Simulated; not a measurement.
**C (Diamond): elastic constants**

Aim: for C (Diamond), relax to small forces and stress and get the elastic tensor.

Method: DFT r2SCAN, scalar-relativistic, plane waves, PAW.

1 further run of the same task is left out (set aside as unsound or not needed).

**What was measured.**

“Equation of state of cubic boron nitride at high pressures and temperatures”, 2007, arxiv:cond-mat/0702656 quotes, for a bulk crystal of C: bulk modulus 442 ± 5 GPa.

From “Characterization of the Materials Synthesized by High Pressure-High Temperature Treatment of a Polymer Derived t-BC2N Ceramic”, 2011, pmc:5448883, for a powder of C: lattice constant a 3.567 Å.

How close the calculation comes is told below.

**1. The system as given**

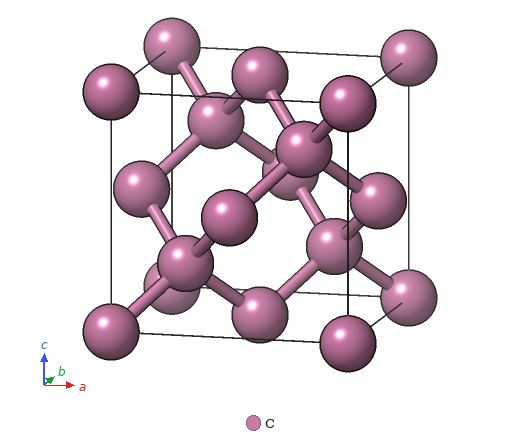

Start, viewed slightly off an axis; carbon pink. Atoms on the faces are drawn again on the opposite ones. The cell drawn here is the conventional one.

As a file:

```cif
data_structure
_symmetry_space_group_name_H-M 'Fd-3m:1'
_symmetry_Int_Tables_number 227
_cell_length_a 3.5603
_cell_length_b 3.5603
_cell_length_c 3.5603
_cell_angle_alpha 90.000
_cell_angle_beta 90.000
_cell_angle_gamma 90.000
_cell_volume 45.13
loop_
_atom_site_label
_atom_site_type_symbol
_atom_site_symmetry_multiplicity
_atom_site_Wyckoff_symbol
_atom_site_fract_x
_atom_site_fract_y
_atom_site_fract_z
_atom_site_occupancy
C1 C 8 b 0.00000 0.00000 0.50000 1
```

It is the result of an earlier relaxation at this level (volume 5.64 Å³/atom; gap on the mesh: 4.39 eV).

**2. Tight relaxation for the response runs**

Response functions are second derivatives at a minimum, so forces and stress are first brought close to zero on the mesh and occupations that the response runs use.

Input file input.yaml:

```yaml
crystal:
  lattice:
    - [0.0, 1.7801417906, 1.7801417906]
    - [1.7801417906, 0.0, 1.7801417906]
    - [1.7801417906, 1.7801417906, 0.0]
  atoms:
    - { symbol: C, position: [0.0, 0.0, 0.0] }
    - { symbol: C, position: [0.25, 0.25, 0.25] }
basis:
  ecutwfc: 500
kpoints:
  mp_grid: { grid: [12, 12, 12] }
hamiltonian:
  xc: r2scan
scf:
  occupations: { method: fixed }
output:
  forces: true
  stress: true
  eigenvalues: true
relax:
  adjacent_minimum: "off"
  f_tol: 0.001
  max_steps: 60
  cell: { stress_tol: 0.01 }
```

Started as:

```bash
$ dft run input.yaml --threads 1 --pin off --max-ram 2560MiB --backend cpu --events-out ev --progress --plain --runs-dir out
```

Log:

```text
Warning: RAYON_NUM_THREADS=1 ignored (pool sized by the plan → 1); use --threads N
Engine: dft, x86_64-unknown-linux-gnu
Pseudopotentials: kind: paw
Pseudopotential: C, paw, valence charge 4, recommended cutoff 500 eV (meta_gga), C.paw
Functional definition: r2SCAN
  parameter k0 = 0.174
  parameter k1 = 0.065
  parameter a1 = 4.9479
  exchange = r2scan_x(k0 = k0, k1 = k1, a1 = a1)
  correlation = r2scan_c
Crystal: 2 atoms, lattice volume = 11.282 Å³
Basis set: ecut = 500 eV, 283 PW (Γ), exchange–correlation on 80×80×80 points (64 copies of the dense FFT grid, shifted against one another)
Bands: 8, of which v1, the nominal top of the filled ones, is band 4 counted from 1 (3 counted from 0)
Symmetry: 48 space group operations
Space group: Fd-3m (ITA 227), of the structure as read, at distance tolerance 2.2e-5 Å
k-points: 72 of 1728
Non-local potential: C, projectors of the file, l = 0: 2, l = 1: 2, l = 2: 1
PAW form: soft (Blöchl's): semilocal exchange-correlation on the pseudo side does not see the compensation charge
PAW frozen core: C, regenerated for the run's functional (the file was generated under x = pbe(κ = 0.804, μ = 0.2195149727645171), c = pbe(β = 0.06672455060314922))
PAW one-centre angular grid: C, 302 points (default); XC on 239 of its mesh's 2573 points in the sphere
Initial density: superposition of atomic densities (neutral atoms: chi_scale 0, normalization atom), corrected by the library's trained network
Initial wavefunctions: pseudopotential atomic-orbital guess
Functional: x = r2scan, c = r2scan; τ floored in thin density (d = 2e-4 eV/Å³)
SCF iter   1: F=—  HF=-503.055219 eV  |F-HF|=—  |Δ(HF+E_count)|=         —  Δρ=8.87e-3  dr2=2.39e-3  dr2_τ=3.87e-1  ethr=1.77e-3  ⟨swp⟩=4.0  Hψ=3485  notcnv=0  defer=100
preconditioner: auto → none  [insulator: Δε(μ)=4.329 eV  Ē_g=20.867 eV  n_scr=0 (ndim 8)  ℏωp=31.3 eV  f_vac=0.000  ε∞_Penn≈3.2]
SCF iter   2: F=—  HF=-503.111462 eV  |F-HF|=—  |Δ(HF+E_count)|=   5.62e-2  Δρ=5.57e-3  dr2=9.68e-4  dr2_τ=5.84e-5  ethr=2.99e-5  ⟨swp⟩=2.7  Hψ=1659  notcnv=0  defer=138
SCF iter   3: F=—  HF=-503.111489 eV  |F-HF|=—  |Δ(HF+E_count)|=   2.73e-5  Δρ=1.84e-3  dr2=1.14e-4  dr2_τ=1.63e-5  ethr=1.21e-5  ⟨swp⟩=3.0  Hψ=972  notcnv=0  defer=141
SCF iter   4: F=—  HF=-503.111522 eV  |F-HF|=—  |Δ(HF+E_count)|=   3.23e-5  Δρ=3.70e-4  dr2=4.60e-6  dr2_τ=3.05e-7  ethr=1.43e-6  ⟨swp⟩=1.7  Hψ=705  notcnv=0  defer=7
SCF iter   5: F=—  HF=-503.111524 eV  |F-HF|=—  |Δ(HF+E_count)|=   2.21e-6  Δρ=9.04e-5  dr2=2.78e-7  dr2_τ=3.09e-8  ethr=5.75e-8  ⟨swp⟩=1.4  Hψ=665  notcnv=0
SCF iter   6: F=-503.111524 eV  HF=-503.111524 eV  |F-HF|=8.65e-10  |Δ(HF+E_count)|=   1.61e-7  Δρ=5.86e-6  dr2=1.13e-9  dr2_τ=1.65e-10  ethr=1.25e-9  ⟨swp⟩=5.3  Hψ=2945  notcnv=0
SCF 1 converged in 6 iterations: F = -503.111524 eV  dr2 = 1.13e-9
relax step   1: F+E_penalty+E_count = -503.11152400 eV  Δ(F+E_penalty+E_count) = +0.000e0 eV  max|allowed force component| = 4.626e-17 eV/Å  Δτ_max = 0.0000 Å  P = +0.005 GPa  Ω = 11.282 Å³  (6 SCF iters, dr2 threshold 1.00e-7 eV, accepted)
Initial density: handed on by an earlier stage of this run
Initial wavefunctions: pseudopotential atomic-orbital guess (no wavefunctions were taken with the density)
iter 1 solved again at ethr=9.57e-9 eV; its pass at ethr=3.10e-3 eV (dr2=7.65e-7 eV) is discarded
SCF iter   1: F=—  HF=-503.111524 eV  |F-HF|=—  |Δ(HF+E_count)|=         —  Δρ=5.92e-6  dr2=1.17e-9  dr2_τ=1.64e-10  ethr=9.57e-9  ⟨swp⟩=2.7  Hψ=5137  notcnv=0  defer=111
preconditioner: auto → none  [insulator: Δε(μ)=4.385 eV  Ē_g=20.830 eV  n_scr=0 (ndim 8)  ℏωp=31.3 eV  f_vac=0.000  ε∞_Penn≈3.3]
SCF iter   2: F=—  HF=-503.111524 eV  |F-HF|=—  |Δ(HF+E_count)|=  1.98e-10  Δρ=2.87e-6  dr2=2.58e-10  dr2_τ=3.79e-11  ethr=1.46e-11  ⟨swp⟩=2.2  Hψ=805  notcnv=0  defer=111
SCF iter   3: F=—  HF=-503.111524 eV  |F-HF|=—  |Δ(HF+E_count)|=  2.88e-10  Δρ=2.77e-7  dr2=2.35e-12  dr2_τ=9.56e-13  ethr=3.23e-12  ⟨swp⟩=2.4  Hψ=860  notcnv=0  defer=111
SCF iter   4: F=-503.111524 eV  HF=-503.111524 eV  |F-HF|=0.00e0  |Δ(HF+E_count)|=  3.30e-12  Δρ=2.09e-8  dr2=8.38e-15  dr2_τ=2.53e-15  ethr=1.00e-12  ⟨swp⟩=7.8  Hψ=2979  notcnv=0
SCF 2 converged in 4 iterations: F = -503.111524 eV  dr2 = 8.38e-15
relax step   2: F+E_penalty+E_count = -503.11152400 eV  Δ(F+E_penalty+E_count) = -1.124e-10 eV  max|allowed force component| = 4.626e-17 eV/Å  Δτ_max = 0.0000 Å  P = +0.005 GPa  Ω = 11.282 Å³  stress off target by 5.29e-3 GPa  SCF on the basis re-selected at this cell (its energy is not comparable with the rows above)  (4 SCF iters)
basis re-selected at this cell: Δ(F+E_penalty+E_count) = -1.124e-10 eV, ΔP = +0.001 GPa vs the last step (what re-selecting the basis moved, of the pressure what is left beyond the Pulay correction that the steps carried, after the strain that the cell walked since its last selection, with what the two solves' SCF thresholds leave and, on support functions, any second-order correction that the steps lacked; it is no measure of the basis error at this ecutwfc). This SCF's stress stands 5.29e-3 GPa from its target on what of the cell is left free (relax.cell.stress_tol is 1.00e-2 GPa) and its largest allowed force component is 4.63e-17 eV/Å (relax.f_tol is 1.00e-3 eV/Å): within both
SCF converged after 4 iterations
Free energy (F): -503.111524 eV
Harris-Foulkes:  -503.111524 eV  (|F-HF|=0.00e0)
Internal energy: -503.111524 eV  (E = F + TS)
E sigma→0 (E₀):  -503.111524 eV
Fermi energy:    13.386886 eV
--- Per-component energies (eV) ---
  E_band       = 30.778518
  E_kinetic    = 184.519138
  E_local      = -120.752011  (includes V_loc(G=0)·N_el)
  E_nonlocal   = 52.587074
  E_hartree    = 26.605630
  E_xc         = -95.961488
  E_vxc        = -132.608637  (∫ρ·V_xc dr)
  E_paw        = -201.467952  (= ΣΔE_a)
  E_vpaw       = -13.175431  (= ΣTr[D̂ρ^β])
  E_aug_tail   = 0.000008  (compensation charges beyond the density's cutoff)
  E_vtau       = 6.997117  (kinetic-family band-sum trace: ∫τ·v_τ [+ j·A + Jᵃ·Aᵃ] dr)
  E_ewald      = -348.592376
  E_core_change = -0.049547  (= ΣΔE_core)
  E_smearing   = -0.000000  (= −TS)
  E_closure    = 0.000000  (closes the sum)
  Σ components = -503.111524   (vs F -503.111524, Δ=0.00e0)
--- Forces (eV/Å), atoms counted from 1 ---
  atom   1  C     -0.00000000     0.00000000     0.00000000
  atom   2  C      0.00000000    -0.00000000     0.00000000
  max |Σ_I F_I| component: 9.25e-17 eV/Å
--- Stress (GPa, compression-positive) ---
        0.005292       0.000000       0.000000
       -0.000000       0.005292      -0.000000
        0.000000      -0.000000       0.005292
  P = ⅓ Tr σ = 0.0053 GPa (0.053 kbar)
--- Band table (eV; the first three rows and the last of 72) ---
  k-point 0: bands = ["-9.3611", "13.3869", "13.3869", "13.3869", "19.2824", "19.2824", "19.2824", "27.2901"]
  k-point 1: bands = ["-9.1596", "12.0710", "13.0422", "13.0422", "19.7351", "19.7351", "20.0478", "27.4932"]
  k-point 2: bands = ["-8.5578", "9.3746", "12.2948", "12.2948", "20.7171", "20.7171", "21.1845", "28.0784"]
  k-point 71: bands = ["0.5600", "0.5600", "4.6415", "4.6415", "24.6831", "24.6831", "26.3780", "26.3780"]
--- Relaxed structure (1 steps of the walk, 1 accepted, 1 SCFs on fresh bases) ---
  F+E_penalty+E_count = -503.11152400 eV   max|allowed force component| = 4.626e-17 eV/Å   (the final SCF, on the basis selected at the relaxed cell)
  cell:  # Å, volume = 11.2822 Å³
    - [0.0, 1.7801417906, 1.7801417906]
    - [1.7801417906, 0.0, 1.7801417906]
    - [1.7801417906, 1.7801417906, 0.0]
  atoms:
    - { symbol: C, position: [0.0, 0.0, 0.0] }
    - { symbol: C, position: [0.25, 0.25, 0.25] }
```

It took 3.1 s on 1 thread of Intel Xeon Platinum 8259CL at 2.50GHz (Skylake/Cascade Lake), shared host; peak memory 0.44 GiB.

Relaxation path:

```
step  energy from step 1 (eV/cell)  largest force component (eV/Å)  pressure (GPa)  volume (Å³)
   1                        0.0000                          0.0000            0.00        11.28
   2                        0.0000                          0.0000            0.01        11.28
```

Step 1 is the start. Step 2 repeats the geometry before it on a plane-wave basis chosen anew for that cell, so its energy need not be comparable with the rows above.

Lengths and angles in the start's conventional setting:

|  | before | after | change |
| --- | --- | --- | --- |
| a (Å) | 3.560 | 3.560 | 0.0 % |
| b (Å) | 3.560 | 3.560 | 0.0 % |
| c (Å) | 3.560 | 3.560 | 0.0 % |
| volume (Å³/atom) | 5.64 | 5.64 | 0.0 % |
| shortest distance (Å) | 1.542 | 1.542 | 0.0 % |
| space group (0.01 Å) | Fd-3m | Fd-3m | same |

Forces and stress were held to the start's 48 operations: a distortion of lower symmetry was not tested.

[end of part 1 of 2]
